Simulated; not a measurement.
Nudged elastic band, with input and output: SiH4BrF

System: SiH4BrF.
Method: RKS PBE0-D4/def2-SVP.

Figures and captions count atoms from 1; the log counts them from 0 in places.

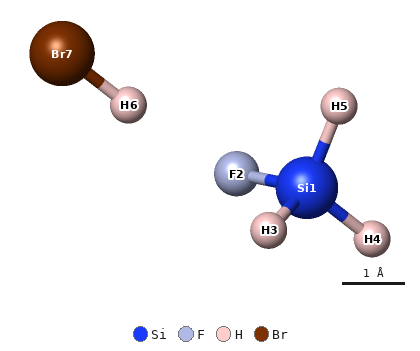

Figure 1. The structure as given in the input (ball-and-stick view, seen at an oblique angle; atoms are numbered from 1 in the order of the input).

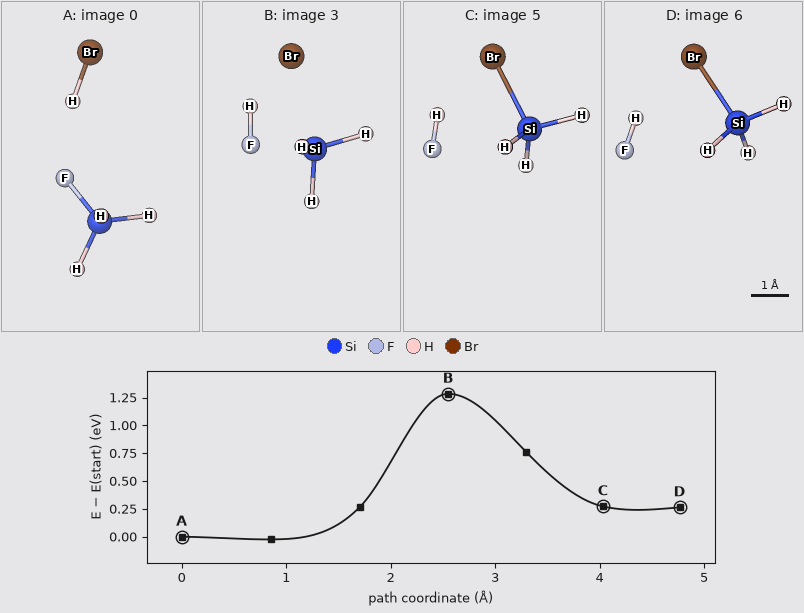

Figure 2. Images of the last band (counted from 0; ball-and-stick, seen at an oblique angle) above the energy along the path; the line is a cubic interpolation that uses the forces. The highest image is number 3, 1.283 eV above the start and 1.020 eV above the end (the climbing image); the end lies 0.263 eV above the start. The path is 4.77 Å long. The band converged in 16 iterations. The end points carry forces over 0.1 eV/Å, so they aren't fully relaxed minima and the barriers are approximate.

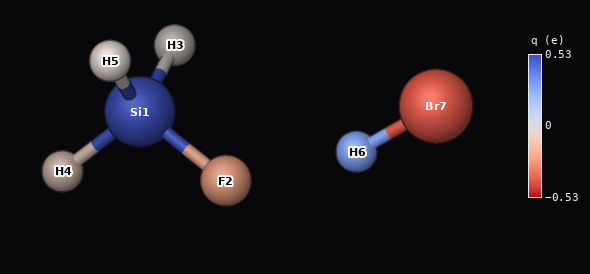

Figure 3. Mulliken charges, as the colour of each atom (ball-and-stick view, seen at a tilt; atoms are numbered from 1 in the order of the input). By element: Si +0.51, F −0.23, H −0.08 to +0.29 and Br −0.42 e.

The input that produced these results follows, with the program's output.

## Input
```yaml
crystal:
  periodic: [false, false, false]
  atoms:
    - {symbol: Si, position_ang: [-0.907110, -0.564855, 0.456983]}
    - {symbol: F, position_ang: [0.616560, -0.079292, 0.648828]}
    - {symbol: H, position_ang: [-0.943876, -1.495541, -0.693142]}
    - {symbol: H, position_ang: [-1.320462, -1.242530, 1.706326]}
    - {symbol: H, position_ang: [-1.735084, 0.634712, 0.200559]}
    - {symbol: H, position_ang: [1.872610, 1.007243, -0.612856]}
    - {symbol: Br, position_ang: [2.417461, 1.740162, -1.706697]}
basis:
  gaussian: {orbitals: def2-SVP}
hamiltonian: {xc: pbe0, dispersion: d4}
neb:
  images: 5
  climbing: true
  max_iterations: 40
  initial_path: idpp
  final_atoms:
    - {symbol: Si, position_ang: [-0.984261, 0.036711, -0.190842]}
    - {symbol: F, position_ang: [2.236651, -0.779816, 0.860594]}
    - {symbol: H, position_ang: [-0.642392, -1.274154, -0.780298]}
    - {symbol: H, position_ang: [-0.995399, -0.008689, 1.285778]}
    - {symbol: H, position_ang: [-2.264612, 0.550880, -0.724532]}
    - {symbol: H, position_ang: [2.048241, -0.018947, 0.361867]}
    - {symbol: Br, position_ang: [0.601873, 1.493916, -0.812567]}
```

Launch command:
```bash
dft run in.yaml --threads 4 --pin off --events-out ev --progress --plain --max-ram 9574MiB
```

## Log
```
Functional definition: PBE0
  name "PBE0"
  cite "Adamo & Barone, J. Chem. Phys. 110, 6158 (1999) doi:10.1063/1.478522"
  cite "Perdew, Burke & Ernzerhof, Phys. Rev. Lett. 77, 3865 (1996) doi:10.1103/PhysRevLett.77.3865"
  parent pbe
  parameter a = 0.25
  parameter kappa = 0.804
  parameter beta = 0.06672455060314922
  exchange = (1 - a)*pbe_x(kappa = kappa, mu = beta*pi^2/3) + a*exact_x
  correlation = pbe_c(beta = beta)
859 factors; integrals over basis functions are off by at most 3.6e-4 eV
mean field evaluation 1: about -80678.9090 eV, gradient 2.6e1 eV
mean field evaluation 2: about -80677.9982 eV, gradient 3.6e1 eV
mean field evaluation 4: about -80679.9123 eV, gradient 7.0e-1 eV
mean field evaluation 8: about -80679.9196 eV, gradient 2.4e-3 eV
mean field -80679.91956405 eV, -2964.9323571652 hartree, gradient 1.3e-5 eV, S^2 0.000000; 0 other end points of the search recorded, 0 dependent functions left out
the calculation of the forces begins
reference -80679.91959015 eV, -2964.9323581242 hartree; 31, 31 occupied and 53, 53 virtual orbitals, 859 factors
861 factors; integrals over basis functions are off by at most 8.8e-4 eV
mean field evaluation 16: about -80679.6262 eV, gradient 7.5e-1 eV
mean field -80679.63318967 eV, -2964.9218331009 hartree, gradient 2.0e-5 eV, S^2 0.000000; 0 other end points of the search recorded, 0 dependent functions left out
[... from here on the field's lines of each further geometry are left out, up to the last ...]
WARN: NEB end point (image 0): max|allowed force component| = 9.324e-1 eV/Å (the criterion of neb.relax_end_points is 1.000e-2). That is over neb.f_tol: it is no minimum, so the barrier can be far off. Relax it first
WARN: NEB end point (image 6): max|allowed force component| = 1.381e-1 eV/Å (the criterion of neb.relax_end_points is 1.000e-2). That is over neb.f_tol: it is no minimum, so the barrier can be far off. Relax it first
NEB iter   1: max|band force component| = 4.993e0 eV/Å  barrier→ = 4.2533 eV  barrier← = 3.9900 eV  Δτ_max = 0.2000 Å  (171 SCF iters)
NEB iter   2: max|band force component| = 3.425e0 eV/Å  barrier→ = 2.8561 eV  barrier← = 2.5929 eV  Δτ_max = 0.2000 Å  (143 SCF iters)
NEB iter   3: max|band force component| = 5.703e0 eV/Å  barrier→ = 2.1317 eV  barrier← = 1.8685 eV  Δτ_max = 0.1013 Å  (136 SCF iters)
NEB iter   4: max|band force component| = 1.913e0 eV/Å  barrier→ = 1.6992 eV  barrier← = 1.4359 eV  Δτ_max = 0.2000 Å  (133 SCF iters)
NEB iter   5: max|band force component| = 1.440e0 eV/Å  barrier→ = 1.3786 eV  barrier← = 1.1153 eV  Δτ_max = 0.1004 Å  (126 SCF iters)
NEB iter   6: max|band force component| = 7.656e-1 eV/Å  barrier→ = 1.1838 eV  barrier← = 0.9205 eV  CI = image 3  Δτ_max = 0.1529 Å  (121 SCF iters)
NEB iter   7: max|band force component| = 5.080e-1 eV/Å  barrier→ = 1.3478 eV  barrier← = 1.0845 eV  CI = image 3  Δτ_max = 0.0461 Å  (122 SCF iters)
NEB iter   8: max|band force component| = 1.611e-1 eV/Å  barrier→ = 1.3212 eV  barrier← = 1.0579 eV  CI = image 3  Δτ_max = 0.0459 Å  (119 SCF iters)
NEB iter   9: max|band force component| = 1.451e-1 eV/Å  barrier→ = 1.3130 eV  barrier← = 1.0497 eV  CI = image 3  Δτ_max = 0.1195 Å  (117 SCF iters)
NEB iter  10: max|band force component| = 1.838e-1 eV/Å  barrier→ = 1.3035 eV  barrier← = 1.0402 eV  CI = image 3  Δτ_max = 0.0597 Å  (120 SCF iters)
NEB iter  11: max|band force component| = 1.091e-1 eV/Å  barrier→ = 1.2926 eV  barrier← = 1.0293 eV  CI = image 3  Δτ_max = 0.0593 Å  (115 SCF iters)
NEB iter  12: max|band force component| = 1.054e-1 eV/Å  barrier→ = 1.2876 eV  barrier← = 1.0243 eV  CI = image 3  Δτ_max = 0.0598 Å  (116 SCF iters)
NEB iter  13: max|band force component| = 1.657e-1 eV/Å  barrier→ = 1.2896 eV  barrier← = 1.0264 eV  CI = image 3  Δτ_max = 0.0298 Å  (117 SCF iters)
NEB iter  14: max|band force component| = 1.118e-1 eV/Å  barrier→ = 1.2850 eV  barrier← = 1.0218 eV  CI = image 3  Δτ_max = 0.0490 Å  (118 SCF iters)
NEB iter  15: max|band force component| = 3.649e-2 eV/Å  barrier→ = 1.2837 eV  barrier← = 1.0204 eV  CI = image 3  Δτ_max = 0.0174 Å  (118 SCF iters)
the calculation of the forces begins
reference -80679.64660352 eV, -2964.9223260507 hartree; 31, 31 occupied and 53, 53 virtual orbitals, 861 factors
these checks for a lower state are left out or cut short: stability, starts, cluster_reference, orbital_swaps, neighbouring_geometries, increment
861 factors; integrals over basis functions are off by at most 9.1e-4 eV
mean field -80679.64459171 eV, -2964.9222521181 hartree, gradient 1.7e-6 eV, S^2 0.000000; 0 other end points of the search recorded, 0 dependent functions left out
the calculation of the forces begins
reference -80679.64461330 eV, -2964.9222529115 hartree; 31, 31 occupied and 53, 53 virtual orbitals, 861 factors
NEB iter  16: max|band force component| = 3.334e-2 eV/Å  barrier→ = 1.2834 eV  barrier← = 1.0202 eV  CI = image 3  CI's point: of a kind that is not told: the force calls were inconclusive, a negative curvature could not be distinguished from the path's own, the only one lies far off the path, or fixed occupations may fill a level only in part  Δτ_max = 0.0000 Å  (841 SCF iters)
Total energy: -80678.70985133 eV, -2964.8879010427 hartree
Atom 0 at    -0.629802    -0.119616     0.029027 Å, force     0.007529    -0.012974     0.010045 eV/Å
Atom 1 at     1.092999    -0.452622     0.892812 Å, force     0.004369     0.011395    -0.019112 eV/Å
Atom 2 at    -0.709254    -1.142365    -1.038237 Å, force    -0.001971    -0.000202    -0.008684 eV/Å
Atom 3 at    -1.150904    -0.702672     1.302855 Å, force     0.003892    -0.002057     0.005384 eV/Å
Atom 4 at    -1.462254     1.097040    -0.165040 Å, force     0.013715     0.010955    -0.008641 eV/Å
Atom 5 at     1.616939     0.121903     0.203326 Å, force    -0.015584    -0.007496     0.023920 eV/Å
Atom 6 at     1.242375     1.198230    -1.224743 Å, force    -0.011950     0.000378    -0.002912 eV/Å
Dipole moment:    -0.165833    -0.197424     0.193960 e Å
```

## The last band as extended XYZ (Å, eV, eV/Å)
```
7
Properties=species:S:1:pos:R:3:forces:R:3 image=0 energy=-80679.99326
Si   -0.9071   -0.5649    0.4570   -0.6755  -0.2072  -0.1049
F     0.6166   -0.0793    0.6488    0.9324   0.3073   0.0981
H    -0.9439   -1.4955   -0.6931   -0.0364  -0.1041  -0.1087
H    -1.3205   -1.2425    1.7063   -0.0661  -0.0692   0.1055
H    -1.7351    0.6347    0.2006   -0.1137   0.1041  -0.0220
H     1.8726    1.0072   -0.6129   -0.0445  -0.0411   0.0504
Br    2.4175    1.7402   -1.7067    0.0038   0.0102  -0.0185
7
Properties=species:S:1:pos:R:3:forces:R:3 image=1 energy=-80680.01752
Si   -0.8025   -0.4840    0.3894   -0.0044  -0.0005  -0.0023
F     0.7433   -0.2420    0.8845    0.0001  -0.0011   0.0033
H    -0.7660   -1.3419   -0.8243   -0.0009   0.0023   0.0015
H    -1.5201   -1.1642    1.5004    0.0030  -0.0014   0.0003
H    -1.4035    0.8448    0.1018   -0.0031  -0.0015   0.0011
H     1.8012    0.8321   -0.4142   -0.0003   0.0037  -0.0037
Br    1.9476    1.5553   -1.6377    0.0056  -0.0015  -0.0001
7
Properties=species:S:1:pos:R:3:forces:R:3 image=2 energy=-80679.72767
Si   -0.6857   -0.3341    0.2560   -0.0935  -0.2432   0.2488
F     0.8517   -0.3645    0.9089   -0.3271   0.0615   0.0613
H    -0.6780   -1.2001   -0.9515   -0.0087  -0.0153   0.0695
H    -1.4067   -0.9097    1.4036   -0.3826  -0.2362   0.0754
H    -1.2688    1.0034   -0.0518    0.2852  -0.0389   0.1483
H     1.6941    0.4923   -0.1886    0.1191   0.3605  -0.4357
Br    1.4936    1.3126   -1.3766    0.4076   0.1116  -0.1676
7
Properties=species:S:1:pos:R:3:forces:R:3 image=3 energy=-80678.70983
Si   -0.6298   -0.1196    0.0290    0.0075  -0.0130   0.0100
F     1.0930   -0.4526    0.8928    0.0044   0.0114  -0.0191
H    -0.7093   -1.1424   -1.0382   -0.0020  -0.0002  -0.0087
H    -1.1509   -0.7027    1.3029    0.0039  -0.0021   0.0054
H    -1.4623    1.0970   -0.1650    0.0137   0.0110  -0.0086
H     1.6169    0.1219    0.2033   -0.0156  -0.0075   0.0239
Br    1.2424    1.1982   -1.2247   -0.0120   0.0004  -0.0029
7
Properties=species:S:1:pos:R:3:forces:R:3 image=4 energy=-80679.23041
Si   -0.7188    0.0502   -0.1397   -0.1487   0.1997  -0.1942
F     1.3528   -0.7732    0.9599    0.4042  -0.2898   0.1088
H    -0.8168   -1.0613   -1.1174   -0.1037   0.0139  -0.0335
H    -0.9824   -0.4837    1.2305    0.2947   0.2917  -0.0592
H    -1.6832    1.1578   -0.3161   -0.3525  -0.0346  -0.2275
H     1.7500   -0.1329    0.3890    0.1816  -0.2353   0.2245
Br    1.0985    1.2430   -1.0062   -0.2757   0.0544   0.1810
7
Properties=species:S:1:pos:R:3:forces:R:3 image=5 energy=-80679.72066
Si   -0.8166    0.2186   -0.2452   -0.0432   0.0276  -0.0240
F     1.5284   -1.1922    0.9565    0.0932  -0.0881  -0.0084
H    -0.8850   -0.9388   -1.1740   -0.0113   0.0081   0.0062
H    -0.8445   -0.2110    1.1733    0.0663   0.1001   0.0043
H    -1.8976    1.2023   -0.5045   -0.0958  -0.0145  -0.0781
H     1.8343   -0.4230    0.5299    0.0335  -0.0711   0.0453
Br    1.0812    1.3440   -0.7360   -0.0427   0.0379   0.0548
7
Properties=species:S:1:pos:R:3:forces:R:3 image=6 energy=-80679.72999
Si   -0.8867    0.4040   -0.2387    0.1277  -0.0414   0.0273
F     1.7382   -1.6470    0.7858   -0.1056   0.1192  -0.0549
H    -0.8907   -0.7913   -1.1070   -0.0165  -0.1219  -0.0828
H    -1.1190    0.0570    1.1784   -0.0384  -0.0402   0.1381
H    -1.8549    1.4177   -0.7117   -0.1106   0.0892  -0.0442
H     1.8682   -0.7806    0.4767    0.0416  -0.0589   0.0261
Br    1.1451    1.3401   -0.3834    0.1018   0.0539  -0.0097
```

## Key numbers

- outcome: converged
- highest image above the start: 1.283 eV
- highest image above the end: 1.020 eV
- dipole moment (one image of the band): 1.55 D
- hardware: 4 threads of Intel Xeon @ 2.50GHz, 180 GiB of memory available, shared host
- wall time: 5.5 min (CPU time 12 min)
- peak memory: 0.4 GiB
